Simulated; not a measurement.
# Where B_P puts its levels in the gap of AlPO4 (P3_121)

Aim: at which Fermi levels does B_P in AlPO4 (P3_121) change its charge? The model is a cell of 72 host atoms with 1 P taken out and 1 B put in.

Calculated with an electronic-structure code; place-levels on PBEsol runs: charge-transition levels and formation energies with image-charge correction and potential alignment at the atomic sites.

**1. Set-up**

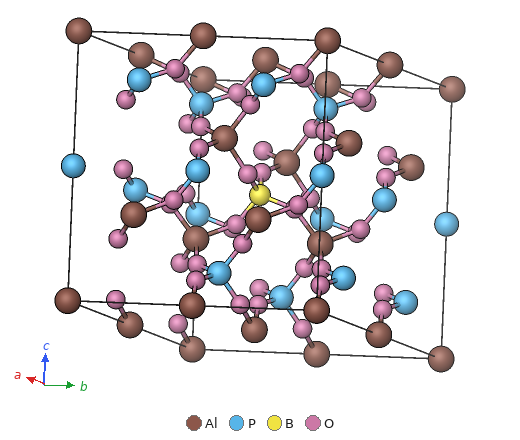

The starting structure, seen from a free direction (aluminium brown, phosphorus blue, boron yellow, oxygen pink). Bonds to atoms that aren't drawn are left out. Some periodic images of atoms are drawn too.

The cell holds 72 atoms: 12 Al, 11 P, 1 B and 48 O. Cell: a = 9.958 Å, b = 9.958 Å, c = 11.022 Å, α = 90.0°, β = 90.0°, γ = 120.0°. It derives from AlPO4 (space group P3_121). Nearest the centre at fractional (0.266, 0.266, 0.500): B6 at 0.00 Å, O10 at 1.54 Å, O8 at 1.54 Å, O13 at 1.54 Å, O18 at 1.54 Å, Al1 at 3.11 Å, Al2 at 3.11 Å, Al38 at 3.11 Å.

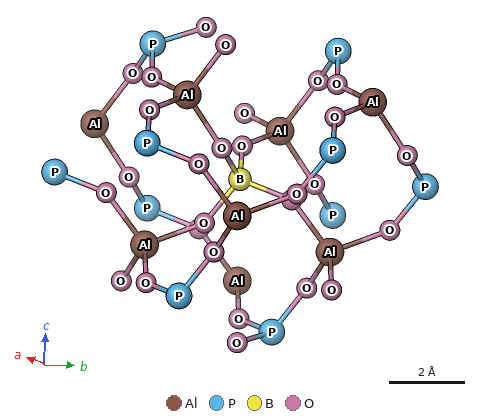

The atoms within 5 Å of the centre.

Structure file:

```xyz
72
Lattice="9.9577 0.0000 0.0000 -4.9788 8.6236 0.0000 0.0000 0.0000 11.0222" Properties=species:S:1:pos:R:3 pbc="T T T"
Al    2.3260    0.0000    3.6741
Al   -1.1630    2.0144    7.3481
Al    1.3264    2.2975    0.0000
P     2.3267    0.0000    9.1851
P    -1.1634    2.0150    1.8370
B     1.3261    2.2968    5.5111
O     0.2493    1.7871    1.2808
O     0.8171    3.6341    4.9548
O    -1.0664    3.2024    8.6289
O     2.7387    2.5247    6.0673
O     3.3066    0.6777    2.3933
O     1.4230    1.1094    9.7414
O     1.3434    1.2550    4.3815
O     3.2202    0.5360    8.0555
O     2.9046    2.5208    0.7074
O    -1.1460    3.0568    2.9666
O     0.7308    3.7758   10.3148
O     0.4151    1.7910    6.6407
Al   -0.1634    4.3118    3.6741
Al   -3.6524    6.3262    7.3481
Al   -1.1630    6.6093    0.0000
P    -0.1627    4.3118    9.1851
P    -3.6528    6.3268    1.8370
P    -1.1634    6.6086    5.5111
O    -2.2402    6.0989    1.2808
O    -1.6723    7.9459    4.9548
O    -3.5558    7.5142    8.6289
O     0.2493    6.8365    6.0673
O     0.8171    4.9895    2.3933
O    -1.0664    5.4212    9.7414
O    -1.1460    5.5668    4.3815
O     0.7308    4.8478    8.0555
O     0.4151    6.8326    0.7074
O    -3.6354    7.3686    2.9666
O    -1.7586    8.0877   10.3148
O    -2.0743    6.1028    6.6407
Al    7.3048    0.0000    3.6741
Al    3.8159    2.0144    7.3481
Al    6.3053    2.2975    0.0000
P     7.3056    0.0000    9.1851
P     3.8155    2.0150    1.8370
P     6.3049    2.2968    5.5111
O     5.2281    1.7871    1.2808
O     5.7960    3.6341    4.9548
O     3.9124    3.2024    8.6289
O     7.7175    2.5247    6.0673
O     8.2854    0.6777    2.3933
O     6.4019    1.1094    9.7414
O     6.3223    1.2550    4.3815
O     8.1991    0.5360    8.0555
O     7.8834    2.5208    0.7074
O     3.8329    3.0568    2.9666
O     5.7097    3.7758   10.3148
O     5.3940    1.7910    6.6407
Al    4.8154    4.3118    3.6741
Al    1.3264    6.3262    7.3481
Al    3.8159    6.6093    0.0000
P     4.8161    4.3118    9.1851
P     1.3261    6.3268    1.8370
P     3.8155    6.6086    5.5111
O     2.7387    6.0989    1.2808
O     3.3066    7.9459    4.9548
O     1.4230    7.5142    8.6289
O     5.2281    6.8365    6.0673
O     5.7960    4.9895    2.3933
O     3.9124    5.4212    9.7414
O     3.8329    5.5668    4.3815
O     5.7097    4.8478    8.0555
O     5.3940    6.8326    0.7074
O     1.3434    7.3686    2.9666
O     3.2202    8.0877   10.3148
O     2.9046    6.1028    6.6407
```

Known beforehand: the electronic dielectric constant, (2.41, 2.41, 2.45), and the static one, 4.71, from a response run on this crystal (DFPT, PBEsol) at that run's own cell.

The cell's shortest repeat is 10.0 Å.

**2. Charge states**

Levels follow from differences of total energies between charge states, each relaxed by itself.

Each atom starts 0.05 Å or so off its site in a random direction: a symmetric start keeps its symmetry, and would miss off-centre moves and Jahn–Teller distortions. Forces are taken at one point at (¼, ¼, ¼). The cell holds 2 electrons more than the neutral one, with a uniform background that keeps it neutral on the whole.

The sampling was tested on the host first: at the k-points planned (1x1x1 shifted 0.25 0.25 0.25) its energy lies 0.000 eV an atom from the dense-mesh value, under the bound of 0.02 eV set for this test; that bounds the host's error, not the defect's.

One state's input; the others differ in charge, spin, start and seed, and in occupations where the table says so.

The input, qm2.relax/input.yaml:

```yaml
crystal:
  lattice:
    - [4.9788425, 3.0e-08, 0.0]
    - [-2.48942127, 4.31180407, 0.0]
    - [0.0, 0.0, 11.02217119]
  atoms:
    - { symbol: Al, position: [0.46717172, 0.0, 0.33333333] }
    - { symbol: Al, position: [0.0, 0.46717172, 0.66666667] }
    - { symbol: Al, position: [0.53282828, 0.53282828, 0.0] }
    - { symbol: P, position: [0.46732054, 0.0, 0.83333333] }
    - { symbol: P, position: [0.0, 0.46732054, 0.16666667] }
    - { symbol: P, position: [0.53267946, 0.53267946, 0.5] }
    - { symbol: O, position: [0.25729462, 0.41445917, 0.11620082] }
    - { symbol: O, position: [0.58554083, 0.84283545, 0.44953416] }
    - { symbol: O, position: [0.15716455, 0.74270538, 0.78286749] }
    - { symbol: O, position: [0.84283545, 0.58554083, 0.55046584] }
    - { symbol: O, position: [0.74270538, 0.15716455, 0.21713251] }
    - { symbol: O, position: [0.41445917, 0.25729462, 0.88379918] }
    - { symbol: O, position: [0.41536402, 0.29106463, 0.3975139] }
    - { symbol: O, position: [0.70893537, 0.12429939, 0.73084723] }
    - { symbol: O, position: [0.87570061, 0.58463598, 0.06418056] }
    - { symbol: O, position: [0.12429939, 0.70893537, 0.26915277] }
    - { symbol: O, position: [0.58463598, 0.87570061, 0.93581944] }
    - { symbol: O, position: [0.29106463, 0.41536402, 0.6024861] }
  supercell: [2, 2, 1]
  defects: [{ substitution: { at: 5, symbol: B } }]
total_charge: -2
basis:
  ecutwfc: 420
  xc_grid: 2
hamiltonian:
  xc: pbesol
kpoints:
  mp_grid: { grid: [1, 1, 1], shift: [0.25, 0.25, 0.25] }
scf:
  occupations: { method: fixed }
  max_iter: 80
output:
  forces: true
  charged_corrections: { epsilon: [2.41, 2.41, 2.45], static_epsilon: 4.71 }
relax:
  f_tol: 0.02
  max_steps: 80
  random_displacement: { amplitude: 0.05, seed: 3817 }
checkpoint:
  write: "../qm2.relax.run"
  compress: false
  write_wavefunctions: true
  write_every: 100000
```

Launch:

```
$ dft run input.yaml --threads 4 --pin off --max-ram 7536MiB --backend cpu --events-out ev --progress --plain --runs-dir out
```

The relaxed structure is kept and the sampling changed to a 2×2×2 shifted mesh.

The run of this state that the levels use, under PBEsol:

The input, qm2.point/input.yaml:

```yaml
crystal:
  checkpoint: "../qm2.relax.run"
  host: checkpoint
total_charge: -2
basis:
  ecutwfc: 420
  xc_grid: 2
hamiltonian:
  xc: pbesol
kpoints:
  mp_grid: { grid: [2, 2, 2], shift: [0.5, 0.5, 0.5] }
scf:
  occupations: { method: fermi_dirac, width: 0.01 }
  max_iter: 80
output:
  forces: true
  eigenvalues: true
  charged_corrections:
    epsilon: [2.41, 2.41, 2.45]
    static_epsilon: 4.71
    defect_position: [0.26634, 0.26634, 0.5]
  eigenstates: { localisation: true }
  populations: true
checkpoint:
  read: "../qm2.relax.run"
  write: "../qm2.point.run"
  compress: false
  write_wavefunctions: false
  write_every: 100000
```

Relaxations under PBEsol at one point at (¼, ¼, ¼); times on 4 threads of Arm Neoverse V2, shared host:

| charge | moment (μB) | occupations | outcome | steps | largest displacement against the far atoms (Å) | time |
| --- | --- | --- | --- | --- | --- | --- |
| −2 | 0 | fixed | converged | 9 | 0.26 | 77 s |
| −1 | 1 | fixed | converged | 7 | 0.16 | 2.9 min |
| 0 | 0 | fixed | converged | 8 | 0.11 | 2 min |
| 0 | 2 | fixed | converged | 8 | 0.29 | 3.1 min |

Single points under PBEsol at a 2×2×2 shifted mesh; times on 4 threads of Arm Neoverse V2, shared host:

| charge | moment (μB) | occupations | outcome | time |
| --- | --- | --- | --- | --- |
| −2 | 0 | fermi-dirac | converged | 57 s |
| −1 | 1 | fermi-dirac | converged | 2.9 min |
| 0 | 0 | fermi-dirac | converged | 3 min |
| 0 | 2 | fermi-dirac | converged | 2.5 min |

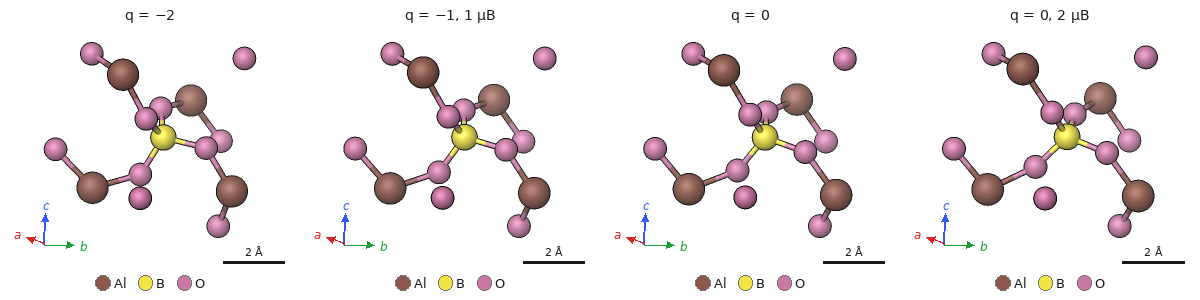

The structures near the centre after relaxation with PBEsol, by charge. Bonds to atoms that aren't drawn are left out.

Distances (Å) from B6 to the nearest atoms after relaxation with PBEsol:

| charge | moment (μB) | 1. | 2. | 3. | 4. | 5. | 6. |
| --- | --- | --- | --- | --- | --- | --- | --- |
| −2 | 0 | O 1.48 | O 1.48 | O 1.48 | O 1.48 | Al 2.88 | Al 2.89 |
| −1 | 1 | O 1.46 | O 1.46 | O 1.47 | O 1.47 | Al 2.95 | Al 2.95 |
| 0 | 0 | O 1.45 | O 1.45 | O 1.45 | O 1.45 | Al 3.02 | Al 3.02 |
| 0 | 2 | O 1.43 | O 1.43 | O 1.44 | O 1.44 | Al 3.03 | Al 3.03 |

**3. Placing the levels, PBEsol**

A charged cell interacts with its images and the background, and its potential has another zero than the host's. place-levels removes the first by a point-charge model, screened by the static dielectric constant since the ions have relaxed around the charge, and the second by comparing potentials at atoms far from the defect.

The host is a run of the defect-free crystal in the same cutoffs, grids and k-points, so that basis and sampling errors cancel in part in the differences. The host is run in a cell of 18 atoms on a matching mesh. Its band edges are searched through the zone by a band path, so the gap is smaller than, or equal to, that on the mesh. Chemical potentials are energies per atom of P (black phosphorus) and B (alpha-rhombohedral (B12)), run with the same functional and cutoff.

The input, levels.point.yaml:

```yaml
host:
  run: host.point.run
states: [qm2.point.run, qm1_M1.point.run, q0.point.run, q0_M2.point.run]
geometry_from:
  qm2.point.run: qm2.relax.run
  qm1_M1.point.run: qm1_M1.relax.run
  q0.point.run: q0.relax.run
  q0_M2.point.run: q0_M2.relax.run
  host.point.run: host.relax.run
chemical_potentials:
  P:
    energy: -740.035931
    dataset: <sha256 of the dataset>
  B:
    energy: -152.668189
    dataset: "<sha256 of the dataset>"
epsilon: [2.41, 2.41, 2.45]
static_epsilon: 4.71
vertical:
  - { from: qm2.point.run, to: qm2.point_neutral.run }
  - { from: qm1_M1.point.run, to: qm1_M1.point_neutral.run }
```

Launch:

```
$ dft place-levels levels.point.yaml -- --threads 4 --pin off --max-ram 7536MiB
```

Numbers of over 12 decimals in the logs are rounded to 6 here.

The log of the run:

```text
[... repeated set-up lines and file paths are left out, and long positions are rounded to six places ...]
(0/-1) 1.379 eV above the valence edge, 4.284 eV under the conduction edge
(-1/-2) 3.110 eV above the valence edge, 2.554 eV under the conduction edge
formation energy of charge 0: +5.273 eV with the Fermi level at the valence edge
formation energy of charge -1: +6.652 eV with the Fermi level at the valence edge
formation energy of charge -2: +9.762 eV with the Fermi level at the valence edge
vertical -2 to 0: no energy, since no alignment is typed
  the change from vertical[0].from (qm2.point.run) to vertical[0].to (qm2.point_neutral.run): by its potential at epsilon [2.41, 2.41, 2.45] it stands at 0.262 0.260 0.500, with an rms radius of about 3.1 Å (1.6 1.6 2.1 Å across the planes of the cell's [...]
vertical -1 to 0: no energy, since no alignment is typed
  the change from vertical[1].from (qm1_M1.point.run) to vertical[1].to (qm1_M1.point_neutral.run): by its spins about the atoms it stands at 0.251 0.251 0.500, with an rms radius of about 2.0 Å (1.1 1.1 1.2 Å across the planes of the cell's vectors); [...]
  edges by pbesol, gap 5.664 eV; the host is sampled to repeats of 19.92 Å
  the defect's cells are sampled to repeats of 19.92 Å, like sampling
  charge 0: +0.000 eV for its dipole among its images, +0.000 omitted
  charge -1: -41569.7564 eV with its correction of +0.516 eV, at epsilon 4.71, aligned at sites: -0.0751 eV, mean over 31 atomic sites at or beyond 4.98 Å from the defect at [0.2663, 0.2663, 0.5000], with +0.000221 for the charge's moments and without [...]
  charge -2: -41564.6287 eV with its correction of +1.804 eV, at epsilon 4.71, aligned at sites: -0.0203 eV, mean over 31 atomic sites at or beyond 4.98 Å from the defect at [0.2663, 0.2663, 0.5000], with +0.004123 for the charge's moments and without [...]
  charge 0: states[2] (q0.point.run) stands 0.459 eV higher, with a moment of 0.00 μB against 2.00
  states[2] (q0.point.run): levels filled in part (TS 0.023 eV): its energy is of no whole electron's
  of states[3] (q0_M2.point.run): its displacements don't fall off away from the defect: farther atoms stand 0.051 Å off the host's places. [...]
  of states[1] (qm1_M1.point.run): its alignment with the host at atomic sites is doubtful: the mean over the far sites moves by -0.0704 eV from their farther parts to their nearer, more than 0.05 eV. [...]
  of states[0] (qm2.point.run): it parts from the run at its places by a charge that spreads by about 2.1 Å along one vector (1.9 Å or more is wide), by its potential at epsilon [2.41, 2.41, 2.45], taken for that of held ions (one typed too small widens it), [...]
  of states[2] (q0.point.run): its displacements don't fall off away from the defect: farther atoms stand 0.043 Å off the host's places. [...]
  of vertical[0].from (qm2.point.run): its displacements don't fall off away from the defect: farther atoms stand 0.082 Å off the host's places. [...]
  vertical[0].to (qm2.point_neutral.run): levels filled in part (TS 0.020 eV): its energy is of no whole electron's
  of vertical[0].to (qm2.point_neutral.run): its displacements don't fall off away from the defect: farther atoms stand 0.082 Å off the host's places. [...]
  of vertical[1].from (qm1_M1.point.run): its displacements don't fall off away from the defect: farther atoms stand 0.065 Å off the host's places. [...]
  vertical[1].to (qm1_M1.point_neutral.run): levels filled in part (TS 0.020 eV): its energy is of no whole electron's
  of vertical[1].to (qm1_M1.point_neutral.run): its displacements don't fall off away from the defect: farther atoms stand 0.065 Å off the host's places. [...]
```

It took 0.34 s on 4 threads of Arm Neoverse V2, shared host.

Levels between the charges placed, in eV above the valence top:

|  | gap (eV) | (0/−1) | (−1/−2) |
| --- | --- | --- | --- |
| PBEsol | 5.66 | 1.38 | 3.11 |

Corrections by state:

| charge | moment (μB) | image terms and alignment (eV) | band filling (eV) | ε used | over the lowest of its charge, as the program ranks them, band filling apart (eV) |
| --- | --- | --- | --- | --- | --- |
| 0 | 2.0 | 0.000 | - | - | 0.000 |
| −1 | 1.0 | 0.516 | - | 4.71 | 0.000 |
| −2 | 0.0 | 1.804 | - | 4.71 | 0.000 |
| 0 | 0.0 | 0.000 | - | - | 0.459 |

The charged structures listed were also run neutral, and place-levels reads from each pair, by the potential or the spins, how wide the charge is by which they differ; that can be the carrier of either run.

| charge | rms radius (Å) | spread where it is widest against the cell (Å) | wide from (Å) | reading |
| --- | --- | --- | --- | --- |
| −1 | 2.0 | 1.12 | 1.49 | narrow |
| −2 | 3.1 | 2.14 | 1.91 | wide |

The neutral runs of these pairs need not share the spin of the lowest neutral state, and very wide values only mean spread over the cell.

From the program's caveats on the states, each cut to its opening words:

- charge 0 (2 μB): its displacements don't fall off away from the defect: farther atoms stand 0.051 Å off the host's places
- charge −1 (1 μB): its alignment with the host at atomic sites is doubtful: the mean over the far sites moves by -0.0704 eV from their farther parts to their nearer, more than [...]
- charge −1 (1 μB): its displacements don't fall off away from the defect: farther atoms stand 0.065 Å off the host's places
- charge −2: it parts from the run at its places by a charge that spreads by about 2.1 Å along one vector (1.9 Å or more is wide), by its potential at epsilon [2.41, 2.41, [...]
- charge −2: its alignment with the host at atomic sites is doubtful: the mean over the far sites moves by -0.1347 eV from their farther parts to their nearer, more than [...]
- charge −2: its displacements don't fall off away from the defect: farther atoms stand 0.082 Å off the host's places
- charge 0: its displacements don't fall off away from the defect: farther atoms stand 0.043 Å off the host's places

Chemical potentials of the elements' reference phases, run alike. Formation energy by charge state (elemental references; gap 5.66 eV):

| charge | at valence top (eV) | at conduction bottom (eV) | correction included (eV) |
| --- | --- | --- | --- |
| 0 | 5.27 | 5.27 | 0.00 |
| −1 | 6.65 | 0.99 | 0.52 |
| −2 | 9.76 | -1.57 | 1.80 |

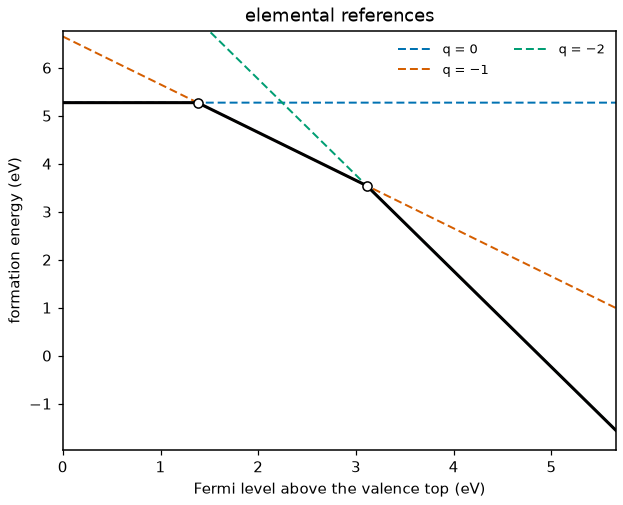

Formation energy against Fermi level; the thick line follows the lowest charge state and circles mark the transition levels.

The charge transition levels (eV, zero at the valence-band top of the host):

|  | conduction bottom | valence top |
| --- | --- | --- |
| B_P | 5.66 | 0.00 |

|  | level | energy (eV) |
| --- | --- | --- |
| B_P | (0/−1) | 1.38 |
| B_P | (−1/−2) | 3.11 |

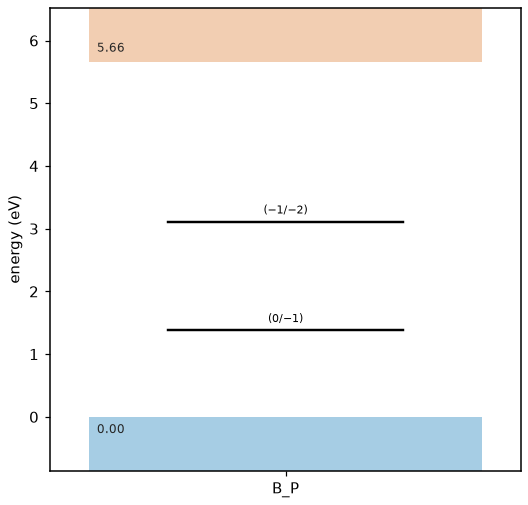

Charge transition levels. Shaded: valence and conduction bands.

**4. Effect of the sampling**

The relaxations' own energies give the levels at their sampling, for comparison.

The input, levels.relax_mesh.yaml:

```yaml
host:
  run: host.relax.run
states: [qm2.relax.run, qm1_M1.relax.run, q0.relax.run, q0_M2.relax.run]
chemical_potentials:
  P:
    energy: -740.035931
    dataset: <sha256 of the dataset>
  B:
    energy: -152.668189
    dataset: "<sha256 of the dataset>"
```

Launch:

```
$ dft place-levels levels.relax_mesh.yaml -- --threads 4 --pin off --max-ram 7536MiB
```

The log of the run:

```text
(0/-1) 1.379 eV above the valence edge, 4.285 eV under the conduction edge
(-1/-2) 3.109 eV above the valence edge, 2.555 eV under the conduction edge
formation energy of charge 0: +5.275 eV with the Fermi level at the valence edge
formation energy of charge -1: +6.655 eV with the Fermi level at the valence edge
formation energy of charge -2: +9.763 eV with the Fermi level at the valence edge
  edges by pbesol, gap 5.664 eV; the host is sampled to repeats of 14.85 Å
[... the lines on each state left out ...]
```

Run time: 0.12 s. Hardware: 4 threads.

Levels between neighbouring charges, in eV above the valence top:

|  | gap (eV) | (0/−1) | (−1/−2) |
| --- | --- | --- | --- |
| one point at (¼, ¼, ¼) | 5.66 | 1.38 | 3.11 |
| a 2×2×2 shifted mesh | 5.66 | 1.38 | 3.11 |

Going from one point at (¼, ¼, ¼) to a 2×2×2 shifted mesh moves the levels that carry no band-filling term by up to 0.00 eV and formation energies against the elements by up to 0.00 eV.

**5. What a wrong or other choice does**

A choice is tested by changing it alone.

levels.try0.yaml is levels.point.yaml with these lines changed:

```diff
-epsilon: [2.41, 2.41, 2.45]
-static_epsilon: 4.71
+epsilon: 3.22
+static_epsilon: 6.26
```

Launch:

```
$ dft place-levels levels.try0.yaml -- --threads 4 --pin off --max-ram 7536MiB
```

The log of the run:

```text
(0/-1) 1.310 eV above the valence edge, 4.353 eV under the conduction edge
(-1/-2) 2.903 eV above the valence edge, 2.761 eV under the conduction edge
formation energy of charge 0: +5.273 eV with the Fermi level at the valence edge
formation energy of charge -1: +6.583 eV with the Fermi level at the valence edge
formation energy of charge -2: +9.486 eV with the Fermi level at the valence edge
vertical -2 to 0: no energy, since no alignment is typed
vertical -1 to 0: no energy, since no alignment is typed
  edges by pbesol, gap 5.664 eV; the host is sampled to repeats of 19.92 Å
[... the lines on each state left out ...]
```

Elapsed: 0.35 s, on 4 threads of Arm Neoverse V2, shared host.

The change: dielectric constants a third too high.

Levels in eV above the valence top; the changed ones are not the defect's:

|  | gap (eV) | (0/−1) | (−1/−2) |
| --- | --- | --- | --- |
| changed | 5.66 | 1.31 | 2.90 |
| as set up | 5.66 | 1.38 | 3.11 |

The largest shift is 0.21 eV.

**6. Summary of results**

| Property | Result |
| --- | --- |
| gap of the host | 5.66 eV (PBEsol) |
| level (0/minus 1) | 1.38 eV above the valence top |
| level (minus 1/minus 2) | 3.11 eV above the valence top |
| lowest of the charges placed, just above the valence top (0.02 eV) | 0 |
| lowest of the charges placed, just below the conduction bottom (0.02 eV) | −2 |
| lowest formation energy at mid-gap of the charges run, elemental references | 3.82 eV |

In words: Of the charges placed (−2, −1 and 0), the lowest changes at 1.38 eV (0/−1) and 3.11 eV (−1/−2) above the valence top, in a gap of 5.66 eV. Charges above 0 and below −2 were not placed, so these runs say nothing of levels that involve them. States placed: 0 at 2 μB and 0 μB; −1 at 1 μB; −2 at 0 μB. Other spin states or structures, where not listed, weren't placed. Corrections reach 1.8 eV, so the cell is small for these charges and their levels are rough. B is taken at its element; compounds, which aren't counted here, bound the chemical potentials and would shift these formation energies. Going from one point at (¼, ¼, ¼) to a 2×2×2 shifted mesh moves the levels that carry no band-filling term by up to 0.00 eV and formation energies against the elements by up to 0.00 eV. The program doubts the alignment of potentials for at least one state, a sign that the cell is small. Keep in mind: PBEsol makes the gap too small and tends to spread out bound carriers; where a gas molecule sets a chemical potential or the host's formation energy, its binding is uncorrected.

[Logs are printed without paths, hosts, clocks, repeated set-up lines and the standing remarks that a program may print on its own settings, such as how far it seeks lower states.]

[Hosts, paths, dates, database ids (printed as entryN), source tags and the programs' standing remarks are cut or masked in the printed files.]

[Where a table of states has a column of steps, it counts the stored structures, which are thinned; the runs took as many ionic steps or more.]

[A defect's name tells the site on which it was built; relaxed atoms can leave that site.]

[For some hosts the program warned that the k-mesh of the response run may be too coarse for force constants and the static dielectric constant; such warnings are not shown here.]
